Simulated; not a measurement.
Start from this file.

```xyz
4
Lattice="4.8358 0.0000 0.0000 0.0000 4.8358 0.0000 0.0000 0.0000 5.8242" Properties=species:S:1:pos:R:3 pbc="T T T"
Al    0.0000    0.0000    0.0000
In    2.4179    2.4179    2.9121
Sb    0.0000    2.4179    1.3599
Sb    2.4179    0.0000    4.4643
```

Question: Work out the structure from the coordinates.

Answer: The structure is one of AlInSb$_{2}$. The symmetry is that of P-4m2 (No. 115), on a primitive tetragonal lattice. Cell content 1 Al, 1 In, 2 Sb; Z = 1. About every Al there are four Sb in a distorted tetrahedral arrangement at 2.77 Å. Each In atom has four Sb in a tetrahedral arrangement at 2.87 Å around it. Sb is coordinated by two Al and two In in a distorted tetrahedral arrangement (2.77 Å to Al, 2.87 Å to In). The bonds build a three-dimensional framework.

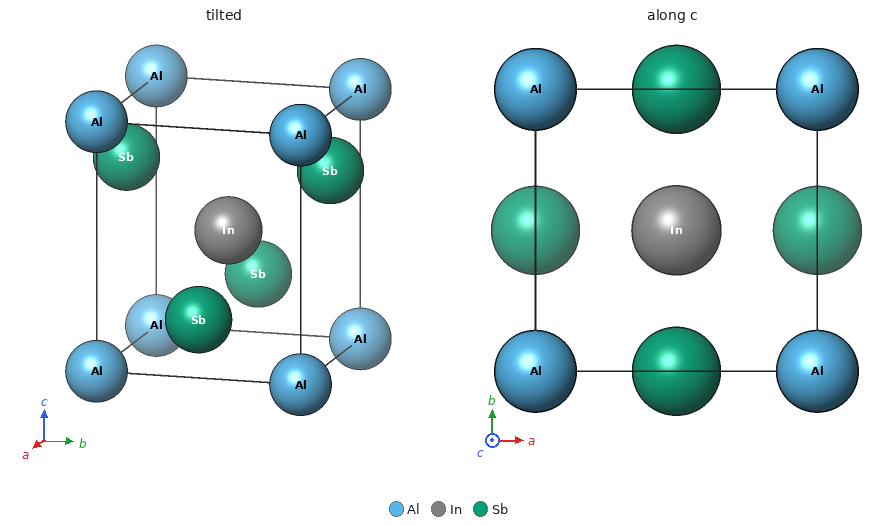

Crystal structure, spheres-only style, seen slightly off an axis and along the c axis. Thin lines show the conventional unit cell, with boundary atoms drawn in all their periodic places. Colours: aluminium blue, indium grey, antimony teal.

The initial geometry was a structure listed in the Materials Project. The cell was then strained or its atoms displaced on purpose. The program was used for an electronic-structure calculation on it.

The PBEsol single point behind this (4 atoms in its input) took 20 s (wall time) on 2 threads of Intel Xeon at 2.5 GHz (Skylake/Cascade Lake), with a peak memory of 0.5 GiB. Command: `dft run input.yaml --threads 2 --pin off --max-ram 5120MiB --backend cpu --events-out ev --progress --plain --runs-dir out`. The host was shared with other jobs. The program was a development build.
